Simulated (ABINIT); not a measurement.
## LaMg3: positron calculation (part 1 of 2)

System: LaMg3 (Fm-3m, 4 atoms in the cell).
Method: Kohn-Sham DFT of a periodic cell, LDA, JTH PAW LDA v2.0, no spin polarisation (ABINIT 10.8.3).

The structure derives from an entry of the Crystallography Open Database.

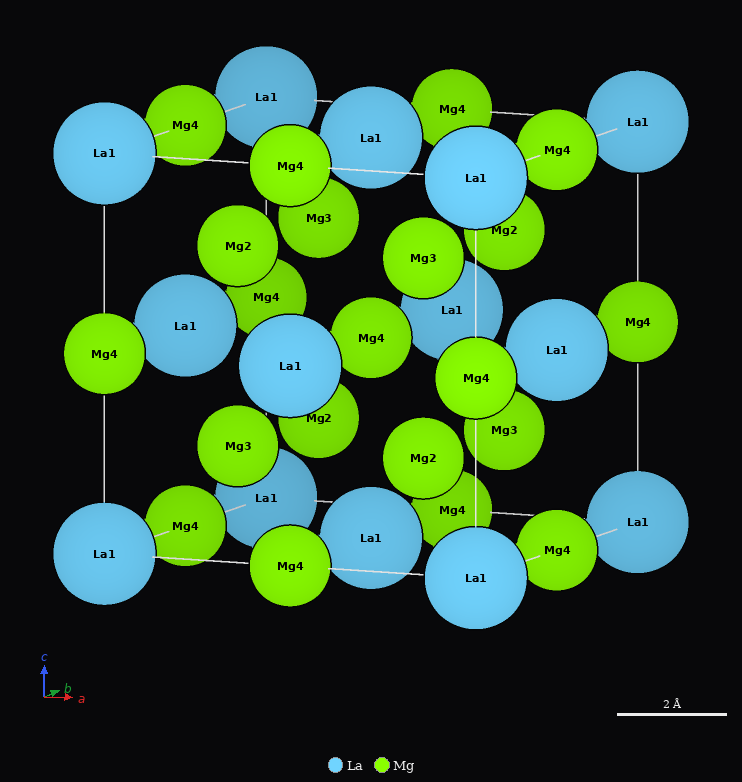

*The structure (spheres-only view of the cell 4 times as large as that of the calculation, set on its symmetry axes, seen slightly off an axis; atoms are numbered from 1 in the order of the input).*

## The input
```
ndtset 2

pp_dirpath "./"
pseudos "La.LDA_PW-JTH.xml, Mg.LDA_PW-JTH.xml"

acell 5.2983511114 5.2983511114 5.2983511114 Angstrom
rprim
     0.0000000000     0.7071067812     0.7071067812
     0.7071067812     0.0000000000     0.7071067812
     0.7071067812     0.7071067812     0.0000000000
ntypat 2
znucl 57 12
natom 4
typat 1 2 2 2
xred
            0.0            0.0            0.0
            3/4            3/4            3/4
            1/4            1/4            1/4
            1/2            1/2            1/2

ecut 408.170794 eV
pawecutdg 30.0

ixc 7

nstep 80

iomode 3
prteig 0
prtebands 0
prtwf 0

kptopt1 1
ngkpt1 4 4 4
nshiftk1 1
shiftk1 0.0 0.0 0.0
nband1 28
occopt1 6
tsmear1 0.136 eV
tolvrs1 1.0e-10
prtden1 1

positron2 1
ixcpositron2 3
getden2 1
kptopt2 0
nkpt2 1
kpt2 0.0 0.0 0.0
nband2 1
occopt2 2
occ2 1.0
posocc2 1.0
toldfe2 1.0e-7
nline2 10
nnsclo2 2
optforces2 0
optstress2 0
prtden2 0
```

Run on 1 thread of Arm Neoverse V1, 24 GiB of memory available, shared host.

Command:
```bash
abinit run.abi > log 2>&1
```

## The program's output
```
.Version 10.8.3 of ABINIT
 DATASET    1 : space group Fm -3 m (#225); Bravais cF (face-center cubic)
================================================================================
 Values of the parameters that define the memory need for DATASET  1.
     intxc =       0    ionmov =       0      iscf =      17    lmnmax =      32
     lnmax =       8     mgfft =      36  mpssoang =       4    mqgrid =    3001
     natom =       4  nloc_mem =       2    nspden =       1   nspinor =       1
    nsppol =       1      nsym =      48    n1xccc =       1    ntypat =       2
    occopt =       6   xclevel =       1
       mpw =        1996          nfft =       46656          nkpt =           8
 PAW method is used; the additional fine FFT grid is defined by:
   mgfftf=        50    nfftf =    125000
================================================================================
================================================================================

 DATASET    2 : space group Fm -3 m (#225); Bravais cF (face-center cubic)
================================================================================
 Values of the parameters that define the memory need for DATASET  2.
     intxc =       0    ionmov =       0      iscf =      17    lmnmax =      32
     lnmax =       8     mgfft =      36  mpssoang =       4    mqgrid =    3001
     natom =       4  nloc_mem =       2    nspden =       1   nspinor =       1
    nsppol =       1      nsym =      48    n1xccc =       1    ntypat =       2
    occopt =       2   xclevel =       1
       mpw =         995          nfft =       46656          nkpt =           1
 PAW method is used; the additional fine FFT grid is defined by:
   mgfftf=        50    nfftf =    125000
================================================================================
================================================================================

--------------------------------------------------------------------------------
------------- Echo of variables that govern the present computation ------------
--------------------------------------------------------------------------------
 -outvars: echo values of preprocessed input variables --------
            acell      1.0012432519E+01  1.0012432519E+01  1.0012432519E+01 Bohr
              amu      1.38905500E+02  2.43050000E+01
             ecut      1.50000000E+01 Hartree
           getden1          0
           getden2          1
              ixc           7
      ixcpositron1          1
      ixcpositron2          3
           jdtset        1    2
           kptopt1          1
           kptopt2          0
         kptrlatt        4    0    0      0    4    0      0    0    4
          kptrlen1     4.00497301E+01
          kptrlen2     3.00000000E+01
            natom           4
            nband1         28
            nband2          1
           ndtset           2
            ngfft          36      36      36
          ngfftdg          50      50      50
             nkpt1          8
             nkpt2          1
            nline1          4
            nline2         10
           nnsclo1          0
           nnsclo2          2
            nstep          80
             nsym          48
           ntypat           2
           occopt1          6
           occopt2          2
        optforces1          2
        optforces2          0
        optstress1          1
        optstress2          0
        pawecutdg      3.00000000E+01 Hartree
         positron1          0
         positron2          1
           prtden1          1
           prtden2          0
        prtebands           0
           prteig           0
            prtwf           0
            rprim      0.0000000000E+00  7.0710678120E-01  7.0710678120E-01
                       7.0710678120E-01  0.0000000000E+00  7.0710678120E-01
                       7.0710678120E-01  7.0710678120E-01  0.0000000000E+00
           shiftk1     0.00000000E+00  0.00000000E+00  0.00000000E+00
           shiftk2     5.00000000E-01  5.00000000E-01  5.00000000E-01
          spgroup         225
           toldfe1     0.00000000E+00 Hartree
           toldfe2     1.00000000E-07 Hartree
           tolvrs1     1.00000000E-10
           tolvrs2     0.00000000E+00
           tsmear1     4.99790782E-03 Hartree
           tsmear2     1.00000000E-02 Hartree
            typat      1  2  2  2
           useylm           1
           xangst      0.0000000000E+00  0.0000000000E+00  0.0000000000E+00
                       5.6197500001E+00  5.6197500001E+00  5.6197500001E+00
                       1.8732500000E+00  1.8732500000E+00  1.8732500000E+00
                       3.7465000000E+00  3.7465000000E+00  3.7465000000E+00
            xcart      0.0000000000E+00  0.0000000000E+00  0.0000000000E+00
                       1.0619788396E+01  1.0619788396E+01  1.0619788396E+01
                       3.5399294654E+00  3.5399294654E+00  3.5399294654E+00
                       7.0798589308E+00  7.0798589308E+00  7.0798589308E+00
             xred      0.0000000000E+00  0.0000000000E+00  0.0000000000E+00
                       7.5000000000E-01  7.5000000000E-01  7.5000000000E-01
                       2.5000000000E-01  2.5000000000E-01  2.5000000000E-01
                       5.0000000000E-01  5.0000000000E-01  5.0000000000E-01
            znucl       57.00000   12.00000

================================================================================

 chkinp: Checking input parameters for consistency, jdtset=   1.

 chkinp: Checking input parameters for consistency, jdtset=   2.

================================================================================
== DATASET  1 ==================================================================

--- !DatasetInfo
iteration_state: {dtset: 1, }
dimensions: {natom: 4, nkpt: 8, mband: 28, nsppol: 1, nspinor: 1, nspden: 1, mpw: 1996, }
cutoff_energies: {ecut:  15.0, pawecutdg:  30.0, }
electrons: {nelect:   4.10000000E+01, charge:   0.00000000E+00, occopt:   6.00000000E+00, tsmear:   4.99790782E-03, }
meta: {optdriver: 0, ionmov: 0, optcell: 0, iscf: 17, paral_kgb: 0, }
...

 Exchange-correlation functional for the present dataset will be:
  LDA: Perdew-Wang 92 LSD fit to Ceperley-Alder data - ixc=7
  J.P.Perdew and Y.Wang, PRB 45, 13244 (1992)

 Real(R)+Recip(G) space primitive vectors, cartesian coordinates (Bohr,Bohr^-1):
 R(1)=  0.0000000  7.0798589  7.0798589  G(1)= -0.0706229  0.0706229  0.0706229
 R(2)=  7.0798589  0.0000000  7.0798589  G(2)=  0.0706229 -0.0706229  0.0706229
 R(3)=  7.0798589  7.0798589  0.0000000  G(3)=  0.0706229  0.0706229 -0.0706229
 Unit cell volume ucvol=  7.0974740E+02 bohr^3
 Angles (23,13,12)=  6.00000000E+01  6.00000000E+01  6.00000000E+01 degrees

 Coarse grid specifications (used for wave-functions):

 getcut: wavevector=  0.0000  0.0000  0.0000  ngfft=  36  36  36
         ecut(hartree)=     15.000   => boxcut(ratio)=   2.06230

 Fine grid specifications (used for densities):

 getcut: wavevector=  0.0000  0.0000  0.0000  ngfft=  50  50  50
         ecut(hartree)=     30.000   => boxcut(ratio)=   2.02618

--- Pseudopotential description ------------------------------------------------
- pspini: atom type   1  psp file is ./La.LDA_PW-JTH.xml
 Pseudopotential format is: paw10
 basis_size (lnmax)=  8 (lmn_size= 32), orbitals=   0   0   1   1   2   2   3   3
 Spheres core radius: rc_sph= 2.51647158
 Shapefunction is SIN type: shapef(r)=[sin(pi*r/rshp)/(pi*r/rshp)]**2
 Radius for shape functions =  1.95079210
 Compensation charge density is not taken into account in XC energy/potential

- pspini: atom type   2  psp file is ./Mg.LDA_PW-JTH.xml
 Pseudopotential format is: paw10
 basis_size (lnmax)=  4 (lmn_size=  8), orbitals=   0   0   1   1
 Spheres core radius: rc_sph= 1.90157919
 Shapefunction is SIN type: shapef(r)=[sin(pi*r/rshp)/(pi*r/rshp)]**2
 Radius for shape functions =  1.70710089
 Compensation charge density is not taken into account in XC energy/potential

   3.95466754E+03                                ecore*ucvol(ha*bohr**3)
--------------------------------------------------------------------------------

================================================================================

--- !BeginCycle
iteration_state: {dtset: 1, }
solver: {iscf: 17, nstep: 80, nline: 4, wfoptalg: 10, }
tolerances: {tolvrs: 1.00E-10, }
...

     iter   Etot(hartree)      deltaE(h)  residm     nres2
 ETOT  1  -221.42032579906    -2.214E+02 1.662E+00 5.003E+00
 ETOT  2  -222.70621286371    -1.286E+00 4.919E-02 4.058E+00
 ETOT  3  -222.67754293077     2.867E-02 5.646E-03 1.462E+00
 ETOT  4  -222.66396612001     1.358E-02 2.792E-02 7.650E-02
 ETOT  5  -222.66393636257     2.976E-05 7.735E-03 1.349E-02
 ETOT  6  -222.66387445206     6.191E-05 5.204E-03 2.479E-04
 ETOT  7  -222.66387542923    -9.772E-07 1.371E-03 1.285E-04
 ETOT  8  -222.66387477880     6.504E-07 1.095E-03 1.667E-05
 ETOT  9  -222.66387463003     1.488E-07 2.866E-04 5.311E-07
 ETOT 10  -222.66387463217    -2.136E-09 2.040E-04 2.803E-08
 ETOT 11  -222.66387463226    -9.297E-11 3.947E-04 8.593E-09
 ETOT 12  -222.66387463222     3.797E-11 9.404E-05 7.596E-10
 ETOT 13  -222.66387463222     5.258E-12 2.267E-04 2.614E-11

 At SCF step   13       nres2   =  2.61E-11 < tolvrs=  1.00E-10 =>converged.

 Cartesian components of stress tensor (hartree/bohr^3)
  sigma(1 1)=  9.22863335E-05  sigma(3 2)=  0.00000000E+00
  sigma(2 2)=  9.22863335E-05  sigma(3 1)=  0.00000000E+00
  sigma(3 3)=  9.22863335E-05  sigma(2 1)=  0.00000000E+00

--- !ResultsGS
iteration_state: {dtset: 1, }
comment   : Summary of ground state results
lattice_vectors:
- [  0.0000000,   7.0798589,   7.0798589, ]
- [  7.0798589,   0.0000000,   7.0798589, ]
- [  7.0798589,   7.0798589,   0.0000000, ]
lattice_lengths: [  10.01243,   10.01243,   10.01243, ]
lattice_angles: [ 60.000,  60.000,  60.000, ] # degrees, (23, 13, 12)
lattice_volume:   7.0974740E+02
convergence: {deltae:  5.258E-12, res2:  2.614E-11, residm:  2.267E-04, diffor: null, }
etotal    :  -2.22663875E+02
entropy   :   0.00000000E+00
fermie    :   1.42469531E-01
cartesian_stress_tensor: # hartree/bohr^3
- [  9.22863335E-05,   0.00000000E+00,   0.00000000E+00, ]
- [  0.00000000E+00,   9.22863335E-05,   0.00000000E+00, ]
- [  0.00000000E+00,   0.00000000E+00,   9.22863335E-05, ]
pressure_GPa:  -2.7152E+00
xred      :
- [  0.0000E+00,   0.0000E+00,   0.0000E+00, La]
- [  7.5000E-01,   7.5000E-01,   7.5000E-01, Mg]
- [  2.5000E-01,   2.5000E-01,   2.5000E-01, Mg]
- [  5.0000E-01,   5.0000E-01,   5.0000E-01, Mg]
cartesian_forces: # hartree/bohr
- [  9.74953454E-32,  -3.24984485E-32,   1.16065887E-31, ]
- [  3.01771307E-31,   9.74953454E-32,  -3.48197662E-31, ]
- [ -4.96761998E-31,  -3.24984485E-32,   1.16065887E-31, ]
- [  9.74953454E-32,  -3.24984485E-32,   1.16065887E-31, ]
force_length_stats: {min:   1.55025100E-31, max:   5.11175041E-31, mean:   3.23048846E-31, }
...

 Integrated electronic density in atomic spheres:
 ------------------------------------------------
 Atom  Sphere_radius  Integrated_density
    1        2.51647          7.96470626
    2        1.90158          8.24282581
    3        1.90158          8.24282581
    4        1.90158          8.21308040

================================================================================

 ----iterations are completed or convergence reached----

 Mean square residual over all n,k,spin=   17.513E-07; max=  22.673E-05
 reduced coordinates (array xred) for    4 atoms
       0.000000000000      0.000000000000      0.000000000000
       0.750000000000      0.750000000000      0.750000000000
       0.250000000000      0.250000000000      0.250000000000
       0.500000000000      0.500000000000      0.500000000000
 rms dE/dt=  2.0411E-30; max dE/dt=  4.2073E-30; dE/dt below (all hartree)
    1       0.000000000000      0.000000000000      0.000000000000
    2       0.000000000000      0.000000000000     -0.000000000000
    3       0.000000000000      0.000000000000      0.000000000000
    4       0.000000000000      0.000000000000      0.000000000000

 cartesian coordinates (angstrom) at end:
    1      0.00000000000000     0.00000000000000     0.00000000000000
    2      5.61975000007424     5.61975000007424     5.61975000007424
    3      1.87325000002475     1.87325000002475     1.87325000002475
    4      3.74650000004950     3.74650000004950     3.74650000004950

 cartesian forces (hartree/bohr) at end:
    1      0.00000000000000    -0.00000000000000     0.00000000000000
    2      0.00000000000000     0.00000000000000    -0.00000000000000
    3     -0.00000000000000    -0.00000000000000     0.00000000000000
    4      0.00000000000000    -0.00000000000000     0.00000000000000
 frms,max,avg= 2.1039217E-31 4.9676200E-31   0.000E+00  0.000E+00  0.000E+00 h/b
```

Cost: the ABINIT run behind this (4 atoms in its input) took 21 s of wall time on one thread of Arm Neoverse V1. The machine was shared, so the time is rough.
